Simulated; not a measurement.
# What other settings do to the phonons of NbH2 (Fm-3m)

Which inputs matter for the phonons of NbH2 (Fm-3m), and which break the run?

Main program and level: unnamed code; DFT PBEsol, scalar-relativistic, plane waves, PAW.

## Step 1: Starting point

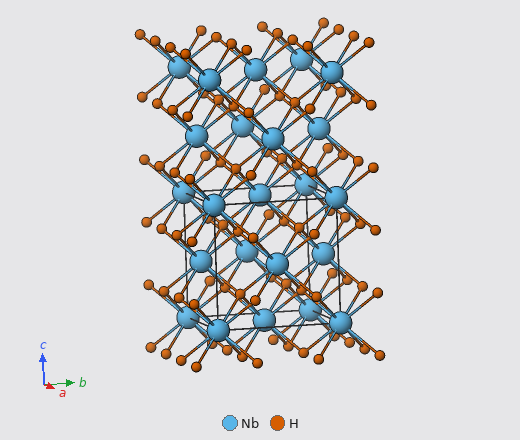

The cell as given, slightly off an axis (niobium blue, hydrogen orange). 1×1×2 cells are drawn. This picture shows the conventional cell, with its axes. Some periodic images of atoms are drawn too.

## Step 2: Modes at Γ

The cell comes from relaxations at this level that are not shown. The zone centre comes first: it holds the modes that light can see, as far as symmetry allows. No field response is asked, since the mesh shows no gap.

The input, input.yaml:

```yaml
crystal:
  lattice:
    - [0.0, 2.2588959129, 2.2588959129]
    - [2.2588959129, 0.0, 2.2588959129]
    - [2.2588959129, 2.2588959129, 0.0]
  atoms:
    - { symbol: Nb, position: [0.0, 0.0, 0.0] }
    - { symbol: H, position: [0.25, 0.25, 0.25] }
    - { symbol: H, position: [0.75, 0.75, 0.75] }
kpoints:
  mp_grid: { grid: [16, 16, 16] }
hamiltonian:
  xc: pbesol
scf:
  occupations: { method: methfessel_paxton, width: 0.15 }
output:
  eigenvalues: true
phonons:
  method: dfpt
```

The run is started by

```console
$ dft run input.yaml --threads 4 --pin off --max-ram 7168MiB --backend cpu --events-out ev --progress --plain --runs-dir out
```

Numbers of over 12 decimals in the logs are rounded to 6 here.

The log of the run:

```text
zone centre: on kpoints.mp_grid the ground state, and the responses unless they are solved on pairs of k-points, stand on 349 of the mesh's 4096 k-points, reduced under 8 symmetry operations, with k and −k counted as one. Each operation leaves every solved displacement unchanged or reverses it
Engine: dft, aarch64-unknown-linux-gnu
Pseudopotentials: kind: paw
Pseudopotential: Nb, paw, valence charge 13, recommended cutoff 420 eV (normal), Nb.paw
Pseudopotential: H, paw, valence charge 1, recommended cutoff 420 eV (normal), H.paw
Functional definition: PBEsol
  exchange = pbesol_x
  correlation = pbesol_c
Crystal: 3 atoms, lattice volume = 23.053 Å³
Basis set: ecut = 420 eV, 459 PW (Γ), exchange–correlation on 48×48×48 points (8 copies of the dense FFT grid, shifted against one another)
Bands: 12, of which v1, the nominal top of the filled ones, is band 8 counted from 1 (7 counted from 0)
Symmetry: 48 space group operations
k-points: 349 of 4096 (irreducible under 8 space group operations, time reversal used)
Non-local potential: Nb, projectors of the file, l = 0: 3, l = 1: 2, l = 2: 2, l = 3: 1
Non-local potential: H, projectors of the file, l = 0: 2, l = 1: 1
PAW form: soft (Blöchl's): semilocal exchange-correlation on the pseudo side does not see the compensation charge
PAW frozen core: Nb, regenerated for the run's functional, and the local potential with it (the file was generated under x = pbe(κ = 0.804, μ = 0.219515), c = pbe(β = 0.066725))
PAW one-centre angular grid: Nb, 590 points (default); XC on 64 Gauss nodes
PAW one-centre angular grid: H, 110 points (default); XC on 64 Gauss nodes
Initial density: superposition of atomic densities (neutral atoms: chi_scale 0, normalization atom), corrected by the library's trained network
Initial wavefunctions: pseudopotential atomic-orbital guess
Functional: x = pbesol(κ = 0.804, μ = 0.123457), c = pbesol(β = 0.046)
SCF iter   1: F=—  HF=-4527.705313 eV  |F-HF|=—  |Δ(HF+E_count)|=         —  Δρ=7.79e-3  dr2=8.56e-3  ethr=1.77e-3  ⟨swp⟩=5.0  Hψ=22290  notcnv=0
preconditioner: auto → none  [metal: Δε(μ)=0.025 eV  Ē_g=8.960 eV  σ=0.150 eV  W_gap=0.14  n_scr=8 (ndim 8)  ℏωp=20.5 eV  f_vac=0.000  D(μ)=0.84/eV (n_scr^D=8)  sad-step TF]
SCF iter   2: F=—  HF=-4527.703545 eV  |F-HF|=—  |Δ(HF+E_count)|=   1.77e-3  S|Δr|=    0.00e0  Δρ=4.20e-3  dr2=2.64e-3  ethr=5.71e-5  ⟨swp⟩=1.0  Hψ=6980  notcnv=0
SCF iter   3: F=—  HF=-4527.702766 eV  |F-HF|=—  |Δ(HF+E_count)|=   7.79e-4  S|Δr|=    0.00e0  Δρ=2.54e-4  dr2=1.07e-5  ethr=1.76e-5  ⟨swp⟩=2.0  Hψ=4675  notcnv=0
SCF iter   4: F=—  HF=-4527.702765 eV  |F-HF|=—  |Δ(HF+E_count)|=   1.76e-6  S|Δr|=    0.00e0  Δρ=1.18e-4  dr2=1.93e-6  ethr=7.11e-8  ⟨swp⟩=2.2  Hψ=6299  notcnv=0
SCF iter   5: F=—  HF=-4527.702765 eV  |F-HF|=—  |Δ(HF+E_count)|=   3.87e-7  S|Δr|=    0.00e0  Δρ=2.68e-5  dr2=5.10e-8  ethr=1.29e-8  ⟨swp⟩=2.2  Hψ=6295  notcnv=0
SCF iter   6: F=—  HF=-4527.702765 eV  |F-HF|=—  |Δ(HF+E_count)|=   1.17e-8  S|Δr|=    0.00e0  Δρ=8.37e-6  dr2=6.05e-9  ethr=3.40e-10  ⟨swp⟩=1.0  Hψ=4128  notcnv=0
SCF iter   7: F=—  HF=-4527.702765 eV  |F-HF|=—  |Δ(HF+E_count)|=   1.89e-9  S|Δr|=    0.00e0  Δρ=7.46e-7  dr2=4.13e-11  ethr=4.03e-11  ⟨swp⟩=2.1  Hψ=6443  notcnv=0
SCF iter   8: F=-4527.702765 eV  HF=-4527.702765 eV  |F-HF|=1.82e-12  |Δ(HF+E_count)|=  1.82e-12  S|Δr|=    0.00e0  Δρ=4.74e-8  dr2=1.66e-13  ethr=1.00e-12  ⟨swp⟩=5.7  Hψ=16270  notcnv=0
SCF 1 converged in 8 iterations: F = -4527.702765 eV  dr2 = 1.66e-13
  greatest PAW one-centre occupation: 0.997 electrons in one spin orbital (limit 2), on the Nb atom at site 0 (counted from 0), in its partial waves of l = 0
DFPT response loops at Γ: preconditioner auto → Kerker (q_TF=auto, 2.540 Å⁻¹) (partly filled bands, converged f_vac=0.000); β = 1.00, the filter's whole step (`scf.mixing.beta` (0.50) is not read by the response loops under this deck's `scf.mixing.preconditioner`; to damp them name `kerker` or `kerker_dos`, under which they read `scf.mixing.beta`, and type it under 1.00, their step now; both keys bind the ground state too); Broyden in place of MSR1
SCF converged after 8 iterations
Stability not checked: this state was not tested for a lower state beside it, because cold or Methfessel-Paxton smearing, or corrected tetrahedra, fill the levels in a way that the test cannot read (fill_not_monotonic; see scf.lower_state_search)
Free energy (F): -4527.702765 eV
Harris-Foulkes:  -4527.702765 eV  (|F-HF|=1.82e-12)
Internal energy: -4527.703753 eV  (E = F + TS)
E sigma→0 (E₀):  -4527.703012 eV
Entropy (-TS):   0.000988 eV (0.329 meV/atom)
Fermi energy:    15.574170 eV
--- Per-component energies (eV) ---
  E_band       = -97.796289
  E_kinetic    = 424.342358
  E_local      = -790.367272  (includes V_loc(G=0)·N_el)
  E_nonlocal   = 124.086095
  E_hartree    = 245.665257
  E_xc         = -193.550095
  E_vxc        = -237.453313  (∫ρ·V_xc dr)
  E_paw        = -3018.688912  (= ΣΔE_a)
  E_vpaw       = -109.732173  (= ΣTr[D̂ρ^β])
  E_aug_tail   = -0.002497  (compensation charges beyond the density's cutoff)
  E_ewald      = -1319.377396
  E_core_change = 0.188709  (= ΣΔE_core)
  E_smearing   = 0.000988  (= −TS)
  E_closure    = 0.000000  (closes the sum)
  Σ components = -4527.702765   (vs F -4527.702765, Δ=0.00e0)
--- Band table (eV; the first three rows and the last of 349) ---
  k-point 0: bands = [... 4 lower, 4.7214, 14.1428, 14.1428, 14.1428, 14.4459, 16.8761, 16.8761, 28.0240]
  k-point 1: bands = [... 4 lower, 4.8331, 13.0242, 14.2001, 14.2001, 15.7013, 16.8261, 16.8261, 26.9141]
  k-point 2: bands = [... 4 lower, 5.1529, 11.9405, 14.3496, 14.3496, 16.7171, 16.7171, 17.1773, 25.6522]
  k-point 348: bands = [... 4 lower, 9.0647, 9.0647, 12.2648, 15.8881, 18.5701, 20.6182, 20.6182, 22.2522]
--- Phonons (Γ-DFPT): 2 representative perturbations + reference, on 349 of 4096 k-points (Σ response iterations 6) ---
  k mesh reduced under 8 symmetry operations, with k and −k counted as one. Each operation leaves every solved displacement unchanged or reverses it
  ASR residual: 1.375e-5 → 0.000e0 eV/Å²; symmetrization residual: 5.768e-7 eV/Å²
  ASR residual per site (eV/Å²): 1.38e-5 1.05e-5 1.05e-5
  Γ frequencies (cm⁻¹): 0.00 0.00 0.00 1110.98 1110.98 1110.98 1298.54 1298.54 1298.54
  non-analytic LO–TO correction: not included (Born effective charges unavailable; polar crystals: no LO–TO splitting at Γ)
```

Run time: 5.5 s. Hardware: 4 threads of Arm Neoverse V2, shared host; peak memory 0.54 GiB; 20 s of CPU time.

Reading the cycles: dr2 is the Hartree energy of the density residual (eV), the measure of convergence; HF is the Harris–Foulkes estimate of the energy, which meets the free energy F at convergence.

Numbers from this step:

- volume per atom: 7.684 Å³
- gap on the k-mesh: 0 eV
- sum-rule residual before enforcement: 1.38e-5 eV/Å²
- point group: m-3m
- highest optical mode at the zone centre (no LO-TO term): 1299 cm⁻¹
- lowest optical zone-centre mode: 1111 cm⁻¹

Patterns of degenerate modes are one choice out of their space. Modes at Γ, with each element's share of the kinetic energy:

| mode | frequency (cm⁻¹) | symmetry | Nb % | H % |
| --- | --- | --- | --- | --- |
| 1 | 0.0 | acoustic | 98 | 2 |
| 2 | 0.0 | acoustic | 98 | 2 |
| 3 | 0.0 | acoustic | 98 | 2 |
| 4 | 1111.0 | T1u | 2 | 98 |
| 5 | 1111.0 | T1u | 2 | 98 |
| 6 | 1111.0 | T1u | 2 | 98 |
| 7 | 1298.5 | T2g | 0 | 100 |
| 8 | 1298.5 | T2g | 0 | 100 |
| 9 | 1298.5 | T2g | 0 | 100 |

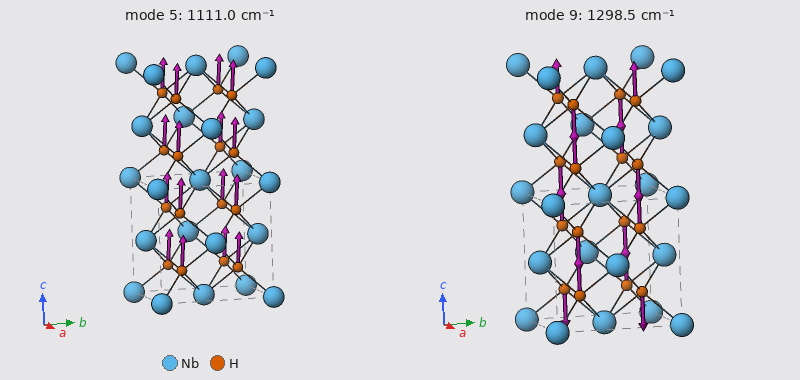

Displacement patterns of modes 5 and 9 at Γ; arrows are exaggerated. 1×1×2 conventional cells are drawn. Some periodic images of atoms are drawn too.

Before it was imposed, the acoustic sum rule was missed by 1.4e-5 eV/Å². Small misses are needed for a sound result but don't prove that mesh and cutoff are converged. The lowest optical mode is real, 1111 cm⁻¹.

## Step 3: Phonons on a q mesh

Stability and thermal properties need the whole zone. Linear response on a 4×4×4 q mesh gives force constants as far as a supercell of that size would.

input.yaml: that of step 2 with these lines changed.

```diff
@@ -19 +19,8 @@
   method: dfpt
+  qmesh: [4, 4, 4]
+  temperatures: { t_max: 1000, t_step: 50 }
+  qpath:
+    path:
+      - [[0.0, 0.0, 0.0], [0.5, 0.0, 0.5], [0.625, 0.25, 0.625]]
+      - [[0.375, 0.375, 0.75], [0.0, 0.0, 0.0], [0.5, 0.5, 0.5], [0.5, 0.25, 0.75], [0.5, 0.0, 0.5]]
+    npoints: 10
```

The log of the run:

```text
[...]
Crystal: 3 atoms, lattice volume = 23.053 Å³
Basis set: ecut = 420 eV, 459 PW (Γ), exchange–correlation on 48×48×48 points (8 copies of the dense FFT grid, shifted against one another)
Bands: 12, of which v1, the nominal top of the filled ones, is band 8 counted from 1 (7 counted from 0)
Symmetry: 48 space group operations
k-points: 145 of 4096
[...]
SCF iter   1: F=—  HF=-4527.705313 eV  |F-HF|=—  |Δ(HF+E_count)|=         —  Δρ=7.78e-3  dr2=8.56e-3  ethr=1.77e-3  ⟨swp⟩=5.0  Hψ=9278  notcnv=0
[...]
SCF iter   8: F=-4527.702765 eV  HF=-4527.702765 eV  |F-HF|=1.82e-12  |Δ(HF+E_count)|=  1.82e-12  S|Δr|=    0.00e0  Δρ=4.66e-8  dr2=1.59e-13  ethr=1.00e-12  ⟨swp⟩=5.6  Hψ=6730  notcnv=0
SCF 1 converged in 8 iterations: F = -4527.702765 eV  dr2 = 1.59e-13
[...]
phonons: the bands overlap, so this run is a metal and interpolates without the dipole-dipole term. If the crystal is really an insulator or semiconductor, its LO-TO splitting is missing
NSCF: frozen V_eff on 145 k-points
[...]
DFPT response loops at q = (0, 0, 0) (fractional): preconditioner auto → Kerker (q_TF=auto, 2.540 Å⁻¹) (partly filled bands, converged f_vac=0.000); β = 1.00, the filter's whole step (`scf.mixing.beta` (0.50) is not read by the response loops under this deck's `scf.mixing.preconditioner`; to damp them name `kerker` or `kerker_dos`, under which they read `scf.mixing.beta`, and type it under 1.00, their step now; both keys bind the ground state too); Broyden in place of MSR1
[...]
SCF converged after 8 iterations
[...]
Free energy (F): -4527.702765 eV
[...]
Internal energy: -4527.703753 eV  (E = F + TS)
E sigma→0 (E₀):  -4527.703012 eV
Entropy (-TS):   0.000988 eV (0.329 meV/atom)
Fermi energy:    15.574170 eV
[...]
--- Band table (eV; the first three rows and the last of 145) ---
  k-point 0: bands = [... 4 lower, 4.7214, 14.1428, 14.1428, 14.1428, 14.4459, 16.8761, 16.8761, 28.0240]
  k-point 1: bands = [... 4 lower, 4.8331, 13.0242, 14.2001, 14.2001, 15.7013, 16.8261, 16.8261, 26.9141]
  k-point 2: bands = [... 4 lower, 5.1529, 11.9405, 14.3496, 14.3496, 16.7171, 16.7171, 17.1773, 25.6522]
  k-point 144: bands = [... 4 lower, 9.0647, 9.0647, 12.2648, 15.8881, 18.5701, 20.6182, 20.6182, 22.2522]
--- Phonons (Γ-DFPT): 2 representative perturbations + reference (Σ response iterations 6) ---
  ASR residual: 1.083e-5 → 0.000e0 eV/Å²; symmetrization residual: 5.742e-7 eV/Å²
  ASR residual per site (eV/Å²): 1.07e-5 1.08e-5 1.08e-5
  Γ frequencies (cm⁻¹): 0.00 0.00 0.00 1110.98 1110.98 1110.98 1298.54 1298.54 1298.54
--- Phonons (arbitrary-q DFPT): 8 irreducible q on the 4×4×4 mesh ---
  q = [0.0000, 0.0000, 0.0000] (star 1, of the zone-centre solve; hermiticity 1.28e-7, symmetrization 1.27e-13): -0.00 -0.00 0.00 1110.98 1110.98 1110.98 1298.54 1298.54 1298.54
  q = [0.0000, 0.0000, 0.2500] (star 8, 2 solved perturbations on 2176 of 4096 k-point pairs; hermiticity 4.39e-8, symmetrization 4.47e-14): 93.39 93.39 171.19 1133.41 1133.41 1223.60 1309.95 1318.19 1318.19
[...]
q = [0.0000, 0.2500, 0.2500] (star 6, 4 solved perturbations in 3616 linear systems a pass and spin channel, the states on 1160 of 4096 k-point pairs; hermiticity 4.17e-8, symmetrization 4.00e-14): 118.21 118.21 191.60 1127.92 1127.92 1243.24 1296.80 1339.20 1339.20
[...]
sum rule: each row above includes the acoustic sum rule's correction from the zone centre's row sums; it moved no ω² by more than (1.71 cm⁻¹)²
  mesh force constants: q→R imaginary residual 2.04e-18; ASR residual 1.083e-5 → 0.000e0 eV/Å²; symmetrization residual 7.105e-15 eV/Å²
  interpolated dispersion: 62 rows × 9 modes
  density of states and harmonic sums: on the 24×24×24 q-mesh, interpolated from the force constants of a 4×4×4 supercell (no non-analytic term)
  largest difference from the sums on the solved wave vectors: F 1.22e-2 eV, S 1.62e-5 and C_V 4.04e-6 eV/K
  zero-point energy: 0.499734 eV/cell   skipped modes (ω ≤ 0): 3   left out of the sums: 2.41e-5 of the cell's modes: C_V's classical limit lies that fraction below 3 k_B per atom; for a crystal, a wire or a layer, F and S can be off by more, and a phonons.interpolated_qmesh denser along its periods is the remedy for the sampling
```

It took 3 min on 4 threads; peak memory 2.6 GiB; 11 min of CPU time.

Numbers from this step:

```yaml
sum_rule_residual_before_enforcement: 1.08e-5 eV/Å²
lowest_frequency_on_the_path: 0 cm⁻¹
highest_frequency_on_the_path_or_at_a_solved_wavevector: 1402 cm⁻¹
mean_frequency: 895.7 cm⁻¹
debye_temperature_second_moment: 1926 K
logarithmic_mean_frequency: 627.7 cm⁻¹
lowest_mode_on_the_q_mesh_acoustic_modes_at_gamma_apart: 93.39 cm⁻¹
zero_point_energy_per_atom: 166.6 meV
heat_capacity_at_300_k: 9.359 J/(mol atoms K)
vibrational_entropy_at_300_k: 11.25 J/(mol atoms K)
edges_of_the_widest_gap_between_branches_on_path_and_mesh: 228.1, 1107 cm⁻¹
```

Frequencies (cm⁻¹) solved at each irreducible wavevector; negative means imaginary. Frequencies by wavevector, by row:

| q in reciprocal lattice units | star | mode 1 | mode 2 | mode 3 | mode 4 | mode 5 | mode 6 | mode 7 | mode 8 | mode 9 |
| --- | --- | --- | --- | --- | --- | --- | --- | --- | --- | --- |
| 0 0 0 | 1 | 0 | 0 | 0 | 1111 | 1111 | 1111 | 1298 | 1298 | 1298 |
| 0 0 0.25 | 8 | 93.4 | 93.4 | 171.2 | 1133 | 1133 | 1224 | 1310 | 1318 | 1318 |
| 0 0 -0.5 | 4 | 143.7 | 143.7 | 204.9 | 1178 | 1178 | 1280 | 1308 | 1308 | 1316 |
| 0 0.25 0.25 | 6 | 118.2 | 118.2 | 191.6 | 1128 | 1128 | 1243 | 1297 | 1339 | 1339 |
| 0 0.25 -0.5 | 24 | 158.3 | 161.5 | 205.8 | 1200 | 1213 | 1225 | 1310 | 1310 | 1364 |
| 0 0.25 -0.25 | 12 | 132.2 | 146.2 | 205.7 | 1181 | 1194 | 1249 | 1291 | 1319 | 1342 |
| 0 -0.5 -0.5 | 3 | 171 | 171 | 228.1 | 1191 | 1269 | 1269 | 1295 | 1295 | 1376 |
| 0.25 -0.5 -0.25 | 6 | 157.3 | 200.5 | 200.5 | 1190 | 1257 | 1278 | 1278 | 1287 | 1402 |

Symmetry leaves 8 wavevectors to solve. The lowest mode among them, the acoustic zeros apart, lies at q = (0, 0, 0.25) and is real, 93.4 cm⁻¹.

## Step 4: Test: fixed occupations

The change under test: fixed occupations. Fixed occupations suit insulators. Against the base run the input also has a 2×2×2 q mesh and a cap on SCF iterations.

input.yaml: that of step 3 with these lines changed.

```diff
@@ -14,3 +14,4 @@
 scf:
-  occupations: { method: methfessel_paxton, width: 0.15 }
+  occupations: { method: fixed }
+  max_iter: 90
 output:
@@ -19,3 +20,3 @@
   method: dfpt
-  qmesh: [4, 4, 4]
+  qmesh: [2, 2, 2]
   temperatures: { t_max: 1000, t_step: 50 }
```

The log of the run:

```text
Error: inconsistent input (scf.occupations.method, magnetization): a σ = 0 step fill (method: fixed, or a smearing width below the step floor) cannot realise an odd electron count (15) without a locked total moment — the per-k integer fill puts the same N_el/2 bands in each spin channel; set magnetization.spin_polarized: true with magnetization.spin_locking.lock_magnetization: hard and an odd magnetization.initial_magnetization (the unpaired electron then fills one channel), or use a smearing method with a finite width, such as fermi_dirac
```

It took 0.08 s on 4 threads; peak memory 0.35 GiB.

The input was rejected at the start.

The program's message: “Error: inconsistent input (scf.occupations.method, magnetization): a σ = 0 step fill (method: fixed, or a smearing width below the step floor) cannot realise an odd electron count (15) without a locke …”

The fault put into the input: fixed occupations on a metal.

## Step 5: Test: a typed displacement of 0.002 Å

The change under test: a typed displacement of 0.002 Å. A short step drowns in force noise and a long one picks up anharmonic terms. Against the base run the input also has finite displacements, to which this key belongs, in place of linear response, in a 2×2×2 supercell.

input.yaml: that of step 4 with these lines changed.

```diff
@@ -14,4 +14,3 @@
 scf:
-  occupations: { method: fixed }
-  max_iter: 90
+  occupations: { method: methfessel_paxton, width: 0.15 }
 output:
@@ -19,4 +18,4 @@
 phonons:
-  method: dfpt
-  qmesh: [2, 2, 2]
+  method: fd
+  supercell: [2, 2, 2]
   temperatures: { t_max: 1000, t_step: 50 }
@@ -27 +26,2 @@
     npoints: 10
+  amplitude: 0.002
```

The log of the run:

```text
[...]
Crystal: 24 atoms, lattice volume = 184.420 Å³
Basis set: ecut = 420 eV, 3647 PW (Γ), exchange–correlation on 90×90×90 points (8 copies of the dense FFT grid, shifted against one another)
Bands: 77, of which v1, the nominal top of the filled ones, is band 60 counted from 1 (59 counted from 0)
Symmetry: 384 space group operations
k-points: 29 of 512
[...]
SCF iter   1: F=—  HF=-36221.622120 eV  |F-HF|=—  |Δ(HF+E_count)|=         —  Δρ=1.66e-8  dr2=2.32e-13  ethr=1.00e-12  ⟨swp⟩=3.1  Hψ=5763  notcnv=0
[...]
SCF iter   2: F=-36221.622120 eV  HF=-36221.622120 eV  |F-HF|=1.46e-11  |Δ(HF+E_count)|=  1.46e-11  S|Δr|=    0.00e0  Δρ=1.02e-8  dr2=1.04e-13  ethr=1.00e-12  ⟨swp⟩=2.0  Hψ=3022  notcnv=0
SCF 1 converged in 2 iterations: F = -36221.622120 eV  dr2 = 1.04e-13
[...]
Symmetry: 8 space group operations
k-points: 59 of 512 (time reversal used)
iter 1 solved again at ethr=1.56e-8 eV; its pass at ethr=3.10e-3 eV (dr2=1.87e-5 eV) is discarded
[...]
SCF iter   7: F=-36221.622093 eV  HF=-36221.622093 eV  |F-HF|=0.00e0  |Δ(HF+E_count)|=  7.28e-12  S|Δr|=    0.00e0  Δρ=2.00e-8  dr2=8.02e-13  ethr=1.00e-12  ⟨swp⟩=5.4  Hψ=16767  notcnv=0
SCF 2 converged in 7 iterations: F = -36221.622093 eV  dr2 = 8.02e-13
[...]
Symmetry: 6 space group operations
k-points: 65 of 512 (time reversal used)
[...]
SCF iter   6: F=-36221.622108 eV  HF=-36221.622108 eV  |F-HF|=7.28e-12  |Δ(HF+E_count)|=    0.00e0  S|Δr|=    0.00e0  Δρ=2.17e-8  dr2=8.02e-13  ethr=1.00e-12  ⟨swp⟩=5.3  Hψ=18932  notcnv=0
SCF 3 converged in 6 iterations: F = -36221.622108 eV  dr2 = 8.02e-13
[...]
SCF iter   3: F=-36221.622108 eV  HF=-36221.622108 eV  |F-HF|=7.28e-12  |Δ(HF+E_count)|=    0.00e0  S|Δr|=    0.00e0  Δρ=3.58e-8  dr2=9.19e-13  ethr=1.00e-12  ⟨swp⟩=4.5  Hψ=19969  notcnv=0
SCF 4 converged in 3 iterations: F = -36221.622108 eV  dr2 = 9.19e-13
SCF converged after 2 iterations
[...]
Free energy (F): -36221.622120 eV
[...]
Internal energy: -36221.630024 eV  (E = F + TS)
E sigma→0 (E₀):  -36221.624096 eV
Entropy (-TS):   0.007904 eV (0.329 meV/atom)
Fermi energy:    15.574170 eV
[...]
--- Band table (eV; the first three rows and the last of 29) ---
  k-point 0: bands = [... 56 lower, 14.2923, 14.2923, 14.2923, 14.2923, 14.2923, 14.4459, 16.8761, 16.8761, ... 13 higher]
  k-point 1: bands = [... 56 lower, 14.3277, 14.3277, 14.3925, 14.3925, 14.3925, 15.7013, 16.8261, 16.8261, ... 13 higher]
  k-point 2: bands = [... 56 lower, 14.4222, 14.4222, 14.6893, 14.6893, 14.6893, 16.7171, 16.7171, 17.1773, ... 13 higher]
  k-point 28: bands = [... 56 lower, 15.6634, 15.6634, 15.6634, 15.6634, 15.8024, 15.8024, 15.8024, 15.8024, ... 13 higher]
--- Phonons: 3 displaced members + reference (amplitude 0.002 Å, Σ member SCF iterations 16) ---
  symmetry images taken by strict's conditions (phonons.symmetry_images: auto; settled by no image being taken that strict refuses)
  ASR residual: 1.002e-4 → 0.000e0 eV/Å²; symmetrization residual: 1.848e-5 eV/Å²
  largest component of a force at the reference: 2.4e-18 eV/Å
  ASR residual per site (eV/Å²): 1.00e-4 4.15e-5 4.15e-5
  Γ frequencies (cm⁻¹): 0.00 0.00 0.00 1110.98 1110.98 1110.98 1298.53 1298.53 1298.53
[...]
```

Wall time 42 s (4 threads); peak memory 1.1 GiB.

Numbers from this step:

| Item | Value |
| --- | --- |
| atoms in the supercell | 24 |
| sum-rule residual before enforcement | 1.00e-4 eV/Å² |
| highest frequency on the path or at a solved wavevector | 1376 cm⁻¹ |
| mean frequency | 897.1 cm⁻¹ |

Patterns of degenerate modes are one choice out of their space. The modes at Γ (shares of kinetic energy by element, %):

(Unchanged from step 2.)

With finite displacements and a typed displacement of 0.002 Å in place of linear response, the modes at Γ move by less than 0.1 cm⁻¹.

(Part 1 of 2 ends here.)

[Logs are printed without paths, hosts, clocks, repeated set-up lines and the standing remarks that a program may print on its own settings, such as how far it seeks lower states.]

[Hosts, paths, dates, database ids (printed as entryN), source tags and the programs' standing remarks are cut or masked in the printed files.]
